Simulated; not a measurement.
## Run report: SiH3SeO (charge −1), single-point calculation

SiH3SeO, charge −1, computed with RKS r2SCAN-D4/def2-TZVPPD.

The geometry comes from this level: PBE0-D4/def2-TZVPD.

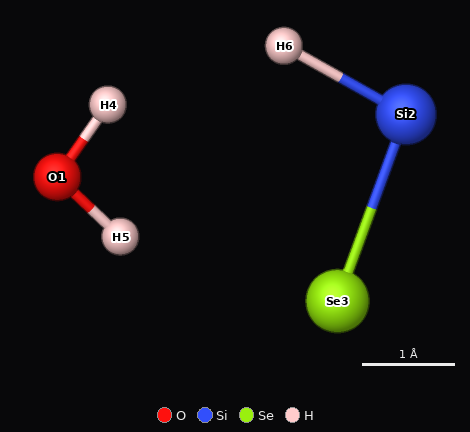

*The structure (ball-and-stick view, seen at a tilt; atoms are numbered from 1 in the order of the input).*

## Input
```yaml
crystal:
  periodic: [false, false, false]
  atoms:
    - {symbol: O, position_ang: [-1.666765, -1.249462, -0.543500]}
    - {symbol: Si, position_ang: [1.232234, 0.868231, 0.913545]}
    - {symbol: Se, position_ang: [1.569478, -1.268595, 0.563938]}
    - {symbol: H, position_ang: [-1.576141, -0.318059, -0.309614]}
    - {symbol: H, position_ang: [-0.774329, -1.566987, -0.306128]}
    - {symbol: H, position_ang: [-0.253291, 1.019821, 0.435886]}
basis:
  gaussian: {orbitals: "def2-TZVPPD.json"}
total_charge: -1
hamiltonian: {xc: r2scan, dispersion: d4}
```

Run on 2 threads of Intel Xeon, 31 GiB of memory available, shared host.

Command:
```bash
dft run in.yaml --threads 2 --pin off --events-out ev --progress --plain --max-ram 4352MiB
```

## Output
```
Functional definition: r2SCAN
  name "r2SCAN"
  cite "Furness, Kaplan, Ning, Perdew & Sun, J. Phys. Chem. Lett. 11, 8208 (2020) doi:10.1021/acs.jpclett.0c02405"
  cite "Furness, Kaplan, Ning, Perdew & Sun, J. Phys. Chem. Lett. 11, 9248 (2020) doi:10.1021/acs.jpclett.0c03077"
  parent r2scan
  parameter k0 = 0.174
  parameter k1 = 0.065
  parameter a1 = 4.9479
  exchange = r2scan_x(k0 = k0, k1 = k1, a1 = a1)
  correlation = r2scan_c
1089 factors; their error is unknown
mean field evaluation 1: about -75323.0589 eV, gradient 2.5e1 eV
mean field evaluation 2: about -75321.3864 eV, gradient 4.0e1 eV
mean field evaluation 4: about -75324.0847 eV, gradient 3.9e0 eV
mean field evaluation 8: about -75324.1129 eV, gradient 3.0e-1 eV
mean field evaluation 16: about -75324.1130 eV, gradient 1.8e-5 eV
mean field -75324.11303059 eV, -2768.1100973568 hartree, gradient 1.9e-5 eV, S^2 0.000000; 0 other end points of the search recorded, 0 dependent functions left out
reference -75324.11304913 eV, -2768.1100980378 hartree; 30, 30 occupied and 166, 166 virtual orbitals, 1089 factors
Total energy: -75324.14397926 eV, -2768.1112346993 hartree
```

## Results in brief

| quantity | value |
| --- | --- |
| outcome | converged |
| total energy | −75324.1440 eV |
| mean-field energy | −75324.1130 eV |
| dispersion energy | −0.0309 eV |
| SCF solution under orbital rotations | stable |
| wall time | 3.3 s (CPU time 6.2 s) |
| peak memory | 0.27 GiB |
